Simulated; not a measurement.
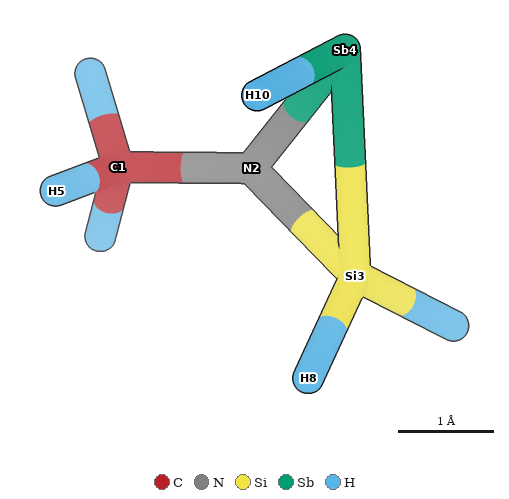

*The input geometry (stick view, seen at a tilt; atoms are numbered from 1 in the order of the input). Sticks mark near contacts.*

Bond lengths as drawn: C–H 1.09 to 1.10 Å, C–N 1.44 Å, H–Sb 1.73 Å, H–Si 1.48 to 1.49 Å, N–Sb 2.10 Å, N–Si 1.70 Å and Sb–Si 2.50 Å.

Run report: CH6NSbSi, molecular dynamics (part 1 of 2)

System: CH6NSbSi.
Method: RKS BLYP-d3bj/def2-SVP.

The geometry comes from this level: PBE0-D4/def2-TZVP. Figures and captions count atoms from 1; the log counts them from 0 in places.

**The input**
```yaml
crystal:
  periodic: [false, false, false]
  atoms:
    - {symbol: C, position_ang: [0.467221, 1.332920, -0.398925]}
    - {symbol: N, position_ang: [-0.407626, 0.195375, -0.292217]}
    - {symbol: Si, position_ang: [-0.846182, -0.906364, 0.921703]}
    - {symbol: Sb, position_ang: [-0.370392, -1.566286, -1.439233]}
    - {symbol: H, position_ang: [1.514825, 1.096336, -0.169430]}
    - {symbol: H, position_ang: [0.433585, 1.751513, -1.409292]}
    - {symbol: H, position_ang: [0.142818, 2.118597, 0.292142]}
    - {symbol: H, position_ang: [0.135797, -1.239224, 1.990641]}
    - {symbol: H, position_ang: [-2.214308, -0.784405, 1.485618]}
    - {symbol: H, position_ang: [1.227363, -2.049663, -0.978006]}
basis:
  gaussian: {orbitals: def2-SVP}
hamiltonian: {xc: {name: BLYP}, dispersion: d3bj}
md: {timestep: 1 fs, n_steps: 50, ensemble: nve, temperature: 700, initial_velocities: maxwell_boltzmann, seed: 470}
```

Hardware: 4 threads of Arm Neoverse V2, 23 GiB of memory available, shared host.

Launch command:
```bash
dft run in.yaml --threads 4 --pin off --events-out ev --progress --plain --max-ram 10444MiB
```

**Output**
```
Functional definition: BLYP
  name "BLYP"
  cite "Becke, Phys. Rev. A 38, 3098 (1988) doi:10.1103/PhysRevA.38.3098"
  cite "Lee, Yang & Parr, Phys. Rev. B 37, 785 (1988) doi:10.1103/PhysRevB.37.785"
  parameter beta = 0.0042
  parameter a = 0.04918
  parameter b = 0.132
  parameter c = 0.2533
  parameter d = 0.349
  exchange = b88_x(beta = beta)
  correlation = lyp_c(a = a, b = b, c = c, d = d)
1190 factors; their error is unknown
mean field evaluation 1: about -17018.8418 eV, gradient 7.3e1 eV
mean field evaluation 2: about -16907.6841 eV, gradient 1.8e2 eV
mean field evaluation 4: about -17030.6918 eV, gradient 2.2e1 eV
mean field evaluation 8: about -17031.8894 eV, gradient 1.7e-1 eV
mean field evaluation 16: about -17031.8335 eV, gradient 2.6e-3 eV
mean field -17031.83350519 eV, -625.9083367243 hartree, gradient 2.3e-5 eV, S^2 0.000000; 0 other end points of the search recorded, 0 dependent functions left out
the calculation of the forces begins
reference -17031.83384783 eV, -625.9083493160 hartree; 28, 28 occupied and 74, 74 virtual orbitals, 1190 factors
md step     0: t =     0.00 fs  T =   700.0 K  F+E_penalty+E_count = -17032.40775016 eV  E_kin = 0.723856 eV  conserved = -17031.68389416 eV  (30 SCF iters)
these checks for a lower state are left out or cut short: starts, cluster_reference, orbital_swaps, neighbouring_geometries, increment
1190 factors; their error is unknown
mean field -17031.81855691 eV, -625.9077873853 hartree, gradient 1.9e-5 eV, S^2 0.000000; 0 other end points of the search recorded, 0 dependent functions left out
the calculation of the forces begins
reference -17031.81889955 eV, -625.9077999771 hartree; 28, 28 occupied and 74, 74 virtual orbitals, 1190 factors
md step     1: t =     1.00 fs  T =   686.7 K  F+E_penalty+E_count = -17032.39342000 eV  E_kin = 0.710117 eV  conserved = -17031.68330327 eV  (30 SCF iters, 3 dispersion substeps)
[... from here on the SCF iterations and repeated set-up lines of each step are left out, up to the last step ...]
md step     2: t =     2.00 fs  T =   601.4 K  F+E_penalty+E_count = -17032.30131696 eV  E_kin = 0.621867 eV  conserved = -17031.67944962 eV  (30 SCF iters, 3 dispersion substeps)
md step     3: t =     3.00 fs  T =   495.4 K  F+E_penalty+E_count = -17032.18809638 eV  E_kin = 0.512311 eV  conserved = -17031.67578575 eV  (31 SCF iters, 3 dispersion substeps)
md step     4: t =     4.00 fs  T =   421.7 K  F+E_penalty+E_count = -17032.11029590 eV  E_kin = 0.436045 eV  conserved = -17031.67425044 eV  (30 SCF iters, 3 dispersion substeps)
md step     5: t =     5.00 fs  T =   403.4 K  F+E_penalty+E_count = -17032.09233511 eV  E_kin = 0.417172 eV  conserved = -17031.67516275 eV  (30 SCF iters, 3 dispersion substeps)
md step     6: t =     6.00 fs  T =   427.8 K  F+E_penalty+E_count = -17032.12017850 eV  E_kin = 0.442403 eV  conserved = -17031.67777516 eV  (30 SCF iters, 3 dispersion substeps)
md step     7: t =     7.00 fs  T =   458.1 K  F+E_penalty+E_count = -17032.15395367 eV  E_kin = 0.473709 eV  conserved = -17031.68024511 eV  (30 SCF iters, 3 dispersion substeps)
md step     8: t =     8.00 fs  T =   462.7 K  F+E_penalty+E_count = -17032.15843254 eV  E_kin = 0.478519 eV  conserved = -17031.67991323 eV  (31 SCF iters, 3 dispersion substeps)
md step     9: t =     9.00 fs  T =   448.9 K  F+E_penalty+E_count = -17032.14101243 eV  E_kin = 0.464187 eV  conserved = -17031.67682548 eV  (31 SCF iters, 3 dispersion substeps)
md step    10: t =    10.00 fs  T =   454.1 K  F+E_penalty+E_count = -17032.14559137 eV  E_kin = 0.469535 eV  conserved = -17031.67605658 eV  (31 SCF iters, 3 dispersion substeps)
md step    11: t =    11.00 fs  T =   487.5 K  F+E_penalty+E_count = -17032.18313458 eV  E_kin = 0.504132 eV  conserved = -17031.67900219 eV  (31 SCF iters, 3 dispersion substeps)
md step    12: t =    12.00 fs  T =   515.2 K  F+E_penalty+E_count = -17032.21343927 eV  E_kin = 0.532749 eV  conserved = -17031.68069025 eV  (31 SCF iters, 3 dispersion substeps)
md step    13: t =    13.00 fs  T =   512.3 K  F+E_penalty+E_count = -17032.20962628 eV  E_kin = 0.529799 eV  conserved = -17031.67982725 eV  (31 SCF iters, 3 dispersion substeps)
md step    14: t =    14.00 fs  T =   486.1 K  F+E_penalty+E_count = -17032.18127213 eV  E_kin = 0.502683 eV  conserved = -17031.67858884 eV  (31 SCF iters, 3 dispersion substeps)
md step    15: t =    15.00 fs  T =   453.9 K  F+E_penalty+E_count = -17032.14718566 eV  E_kin = 0.469386 eV  conserved = -17031.67779971 eV  (31 SCF iters, 3 dispersion substeps)
md step    16: t =    16.00 fs  T =   428.5 K  F+E_penalty+E_count = -17032.12049346 eV  E_kin = 0.443154 eV  conserved = -17031.67733946 eV  (31 SCF iters, 3 dispersion substeps)
md step    17: t =    17.00 fs  T =   416.0 K  F+E_penalty+E_count = -17032.10774615 eV  E_kin = 0.430166 eV  conserved = -17031.67757973 eV  (31 SCF iters, 3 dispersion substeps)
md step    18: t =    18.00 fs  T =   411.4 K  F+E_penalty+E_count = -17032.10411036 eV  E_kin = 0.425383 eV  conserved = -17031.67872751 eV  (31 SCF iters, 3 dispersion substeps)
md step    19: t =    19.00 fs  T =   400.7 K  F+E_penalty+E_count = -17032.09355644 eV  E_kin = 0.414406 eV  conserved = -17031.67915067 eV  (31 SCF iters, 3 dispersion substeps)
md step    20: t =    20.00 fs  T =   384.6 K  F+E_penalty+E_count = -17032.07430991 eV  E_kin = 0.397658 eV  conserved = -17031.67665181 eV  (32 SCF iters, 3 dispersion substeps)
md step    21: t =    21.00 fs  T =   396.4 K  F+E_penalty+E_count = -17032.08422227 eV  E_kin = 0.409901 eV  conserved = -17031.67432133 eV  (31 SCF iters, 3 dispersion substeps)
md step    22: t =    22.00 fs  T =   459.7 K  F+E_penalty+E_count = -17032.15294423 eV  E_kin = 0.475410 eV  conserved = -17031.67753377 eV  (31 SCF iters, 3 dispersion substeps)
md step    23: t =    23.00 fs  T =   533.2 K  F+E_penalty+E_count = -17032.23382400 eV  E_kin = 0.551410 eV  conserved = -17031.68241438 eV  (31 SCF iters, 3 dispersion substeps)
md step    24: t =    24.00 fs  T =   553.2 K  F+E_penalty+E_count = -17032.25522830 eV  E_kin = 0.572061 eV  conserved = -17031.68316706 eV  (30 SCF iters, 3 dispersion substeps)
md step    25: t =    25.00 fs  T =   504.7 K  F+E_penalty+E_count = -17032.20244852 eV  E_kin = 0.521910 eV  conserved = -17031.68053885 eV  (31 SCF iters, 3 dispersion substeps)
md step    26: t =    26.00 fs  T =   422.7 K  F+E_penalty+E_count = -17032.11425712 eV  E_kin = 0.437084 eV  conserved = -17031.67717325 eV  (31 SCF iters, 3 dispersion substeps)
md step    27: t =    27.00 fs  T =   356.6 K  F+E_penalty+E_count = -17032.04359241 eV  E_kin = 0.368775 eV  conserved = -17031.67481692 eV  (31 SCF iters, 3 dispersion substeps)
md step    28: t =    28.00 fs  T =   340.8 K  F+E_penalty+E_count = -17032.02730823 eV  E_kin = 0.352451 eV  conserved = -17031.67485717 eV  (32 SCF iters, 3 dispersion substeps)
md step    29: t =    29.00 fs  T =   373.4 K  F+E_penalty+E_count = -17032.06399227 eV  E_kin = 0.386133 eV  conserved = -17031.67785960 eV  (31 SCF iters, 3 dispersion substeps)
md step    30: t =    30.00 fs  T =   413.1 K  F+E_penalty+E_count = -17032.10869365 eV  E_kin = 0.427159 eV  conserved = -17031.68153478 eV  (31 SCF iters, 3 dispersion substeps)
md step    31: t =    31.00 fs  T =   415.6 K  F+E_penalty+E_count = -17032.11086461 eV  E_kin = 0.429749 eV  conserved = -17031.68111578 eV  (32 SCF iters, 3 dispersion substeps)
md step    32: t =    32.00 fs  T =   390.8 K  F+E_penalty+E_count = -17032.08066797 eV  E_kin = 0.404152 eV  conserved = -17031.67651590 eV  (32 SCF iters, 3 dispersion substeps)
md step    33: t =    33.00 fs  T =   393.1 K  F+E_penalty+E_count = -17032.08215705 eV  E_kin = 0.406463 eV  conserved = -17031.67569373 eV  (31 SCF iters, 3 dispersion substeps)
md step    34: t =    34.00 fs  T =   431.9 K  F+E_penalty+E_count = -17032.12652428 eV  E_kin = 0.446662 eV  conserved = -17031.67986251 eV  (31 SCF iters, 3 dispersion substeps)
md step    35: t =    35.00 fs  T =   457.5 K  F+E_penalty+E_count = -17032.15503150 eV  E_kin = 0.473064 eV  conserved = -17031.68196750 eV  (31 SCF iters, 3 dispersion substeps)
md step    36: t =    36.00 fs  T =   437.3 K  F+E_penalty+E_count = -17032.13258633 eV  E_kin = 0.452154 eV  conserved = -17031.68043279 eV  (31 SCF iters, 3 dispersion substeps)
md step    37: t =    37.00 fs  T =   387.7 K  F+E_penalty+E_count = -17032.07856339 eV  E_kin = 0.400951 eV  conserved = -17031.67761240 eV  (31 SCF iters, 3 dispersion substeps)
md step    38: t =    38.00 fs  T =   347.7 K  F+E_penalty+E_count = -17032.03510864 eV  E_kin = 0.359566 eV  conserved = -17031.67554217 eV  (32 SCF iters, 3 dispersion substeps)
md step    39: t =    39.00 fs  T =   346.3 K  F+E_penalty+E_count = -17032.03370751 eV  E_kin = 0.358133 eV  conserved = -17031.67557446 eV  (30 SCF iters, 3 dispersion substeps)
md step    40: t =    40.00 fs  T =   382.0 K  F+E_penalty+E_count = -17032.07314437 eV  E_kin = 0.395009 eV  conserved = -17031.67813573 eV  (31 SCF iters, 3 dispersion substeps)
md step    41: t =    41.00 fs  T =   418.5 K  F+E_penalty+E_count = -17032.11452273 eV  E_kin = 0.432808 eV  conserved = -17031.68171455 eV  (31 SCF iters, 3 dispersion substeps)
md step    42: t =    42.00 fs  T =   411.7 K  F+E_penalty+E_count = -17032.10794875 eV  E_kin = 0.425712 eV  conserved = -17031.68223641 eV  (31 SCF iters, 3 dispersion substeps)
md step    43: t =    43.00 fs  T =   364.0 K  F+E_penalty+E_count = -17032.05346172 eV  E_kin = 0.376443 eV  conserved = -17031.67701875 eV  (31 SCF iters, 3 dispersion substeps)
md step    44: t =    44.00 fs  T =   345.7 K  F+E_penalty+E_count = -17032.03010215 eV  E_kin = 0.357473 eV  conserved = -17031.67262938 eV  (31 SCF iters, 3 dispersion substeps)
md step    45: t =    45.00 fs  T =   408.3 K  F+E_penalty+E_count = -17032.09879755 eV  E_kin = 0.422192 eV  conserved = -17031.67660605 eV  (31 SCF iters, 3 dispersion substeps)
md step    46: t =    46.00 fs  T =   504.1 K  F+E_penalty+E_count = -17032.20399447 eV  E_kin = 0.521260 eV  conserved = -17031.68273463 eV  (31 SCF iters, 3 dispersion substeps)
md step    47: t =    47.00 fs  T =   551.1 K  F+E_penalty+E_count = -17032.25385521 eV  E_kin = 0.569849 eV  conserved = -17031.68400665 eV  (30 SCF iters, 3 dispersion substeps)
md step    48: t =    48.00 fs  T =   525.0 K  F+E_penalty+E_count = -17032.22386247 eV  E_kin = 0.542889 eV  conserved = -17031.68097339 eV  (30 SCF iters, 3 dispersion substeps)
md step    49: t =    49.00 fs  T =   464.4 K  F+E_penalty+E_count = -17032.15706400 eV  E_kin = 0.480263 eV  conserved = -17031.67680111 eV  (30 SCF iters, 3 dispersion substeps)
these checks for a lower state are left out or cut short: starts, cluster_reference, orbital_swaps, neighbouring_geometries, increment
1190 factors; their error is unknown
mean field -17031.56885070 eV, -625.8986108514 hartree, gradient 1.7e-5 eV, S^2 0.000000; 0 other end points of the search recorded, 0 dependent functions left out
the calculation of the forces begins
reference -17031.56920923 eV, -625.8986240270 hartree; 28, 28 occupied and 74, 74 virtual orbitals, 1190 factors
1190 factors; their error is unknown
mean field evaluation 416: about -17031.5689 eV, gradient 1.9e-5 eV
mean field -17031.56885070 eV, -625.8986108514 hartree, gradient 1.9e-5 eV, S^2 0.000000; 1 other end points of the search recorded, 0 dependent functions left out
the calculation of the forces begins
reference -17031.56920923 eV, -625.8986240270 hartree; 28, 28 occupied and 74, 74 virtual orbitals, 1190 factors
md step    50: t =    50.00 fs  T =   427.1 K  F+E_penalty+E_count = -17032.11614907 eV  E_kin = 0.441628 eV  conserved = -17031.67452063 eV  (30 SCF iters, 3 dispersion substeps)
```

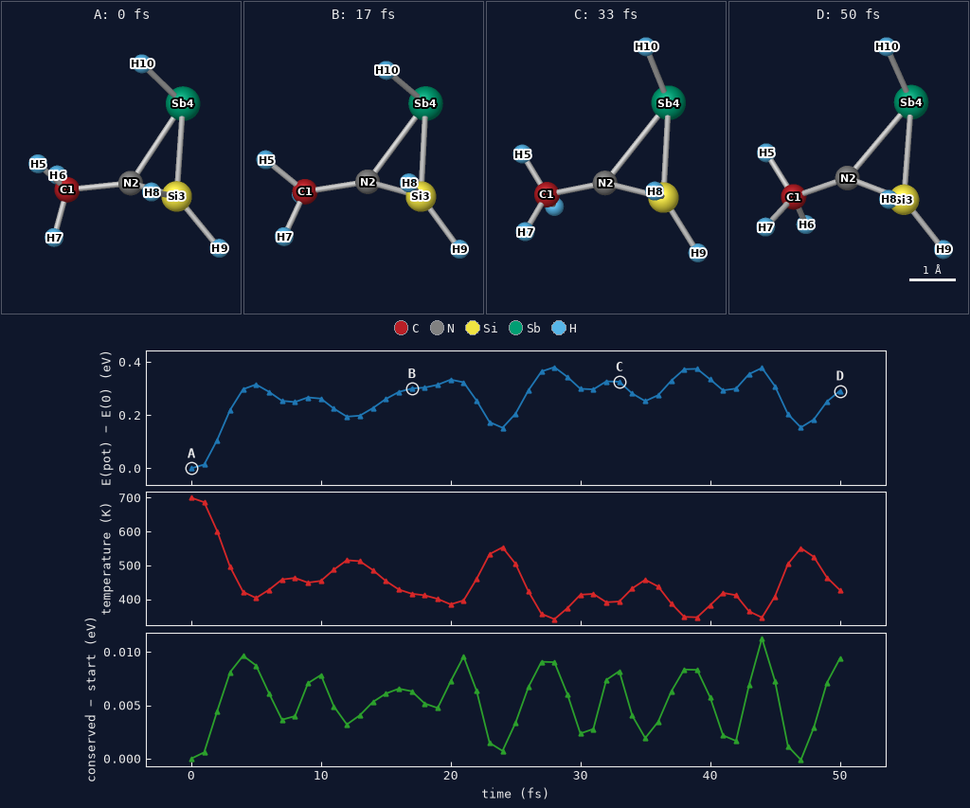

*Frames of the molecular dynamics (ball-and-stick, seen at a tilt) above the curves, on which the letters mark them.*

The trajectory kept here has 51 frames over 50 fs. The temperature starts at 700 K, ranges from 341 to 700 K and averages 416 K over the second half. The potential energy ends 0.292 eV above its first value. The conserved quantity stays within 0.011 eV. After an unweighted best fit of the last frame on the first, the root-mean-square displacement is 0.59 Å, and H5 has moved furthest (0.99 Å).

```
Total energy: -17032.11650760 eV, -625.9187368710 hartree
Atom 0 at     0.338128     1.502454    -0.416550 Å, force     0.613646    -0.165156    -0.172517 eV/Å
Atom 1 at    -0.067384     0.132543    -0.076837 Å, force     0.845044     0.870966    -1.666435 eV/Å
Atom 2 at    -0.930551    -0.837153     0.960149 Å, force     0.999034    -1.300348     1.131553 eV/Å
Atom 3 at    -0.367661    -1.593697    -1.468405 Å, force     0.351061    -0.004836     0.463161 eV/Å
Atom 4 at     1.220278     1.451447    -1.211108 Å, force    -1.406367     0.403704     1.441400 eV/Å
Atom 5 at    -0.530220     2.120612    -0.847299 Å, force     0.869975    -0.413038     0.290568 eV/Å
Atom 6 at     0.684998     1.988671     0.574049 Å, force    -0.155413    -0.203087    -1.259564 eV/Å
Atom 7 at    -0.141483    -1.308811     2.220172 Å, force    -0.536740     0.125996    -0.579766 eV/Å
Atom 8 at    -2.316409    -0.581428     1.270092 Å, force    -1.119574     0.226598     0.333115 eV/Å
Atom 9 at     1.154013    -2.541684    -1.124457 Å, force    -0.460666     0.459201     0.018485 eV/Å
Dipole moment:    -0.109437     0.139149    -0.085573 e Å
```

**Trajectory as extended XYZ (Å, eV, eV/Å), 20 of the 51 frames kept, from step=0 to step=50**
```
10
Properties=species:S:1:pos:R:3:forces:R:3 step=0 time_fs=0.0 energy=-17032.40775 temperature=700.0
C     0.4672    1.3329   -0.3989   -0.1012  -0.0636  -0.0087
N    -0.4076    0.1954   -0.2922   -0.1169   0.8691  -0.0832
Si   -0.8462   -0.9064    0.9217   -0.3385  -0.3436   0.9669
Sb   -0.3704   -1.5663   -1.4392   -0.2879  -0.8268  -1.2497
H     1.5148    1.0963   -0.1694    0.5794  -0.0762   0.1117
H     0.4336    1.7515   -1.4093    0.0196   0.2467  -0.5097
H     0.1428    2.1186    0.2921   -0.1339   0.4194   0.3450
H     0.1358   -1.2392    1.9906    0.1810  -0.0735   0.2087
H    -2.2143   -0.7844    1.4856   -0.2415   0.0055   0.1121
H     1.2274   -2.0497   -0.9780    0.4399  -0.1572   0.1070
10
Properties=species:S:1:pos:R:3:forces:R:3 step=3 time_fs=3.0 energy=-17032.18810 temperature=495.4
C     0.4604    1.3556   -0.4102    1.1904   0.2452   0.6417
N    -0.3638    0.2113   -0.2881   -1.1987  -0.6020   0.3935
Si   -0.8596   -0.9152    0.9198    1.7280  -0.2049   0.8291
Sb   -0.3718   -1.5675   -1.4385    0.1558  -0.6105  -0.9780
H     1.5925    1.0478   -0.2622   -1.3325   0.9775  -0.0081
H     0.3485    1.7670   -1.4366    0.1794   0.3364   0.1155
H     0.0672    2.1042    0.3700    0.9300  -0.3361  -0.8040
H     0.2022   -1.3398    2.0132   -0.7927   0.2892  -0.6135
H    -2.1912   -0.7809    1.4444   -1.0394   0.1170   0.5176
H     1.2345   -1.9986   -0.8805    0.1798  -0.2117  -0.0937
```

The run behind this (10 atoms in its input) needed 46 s on 4 threads of Arm Neoverse V2. The machine was shared, so the time is rough. The program was a development build.
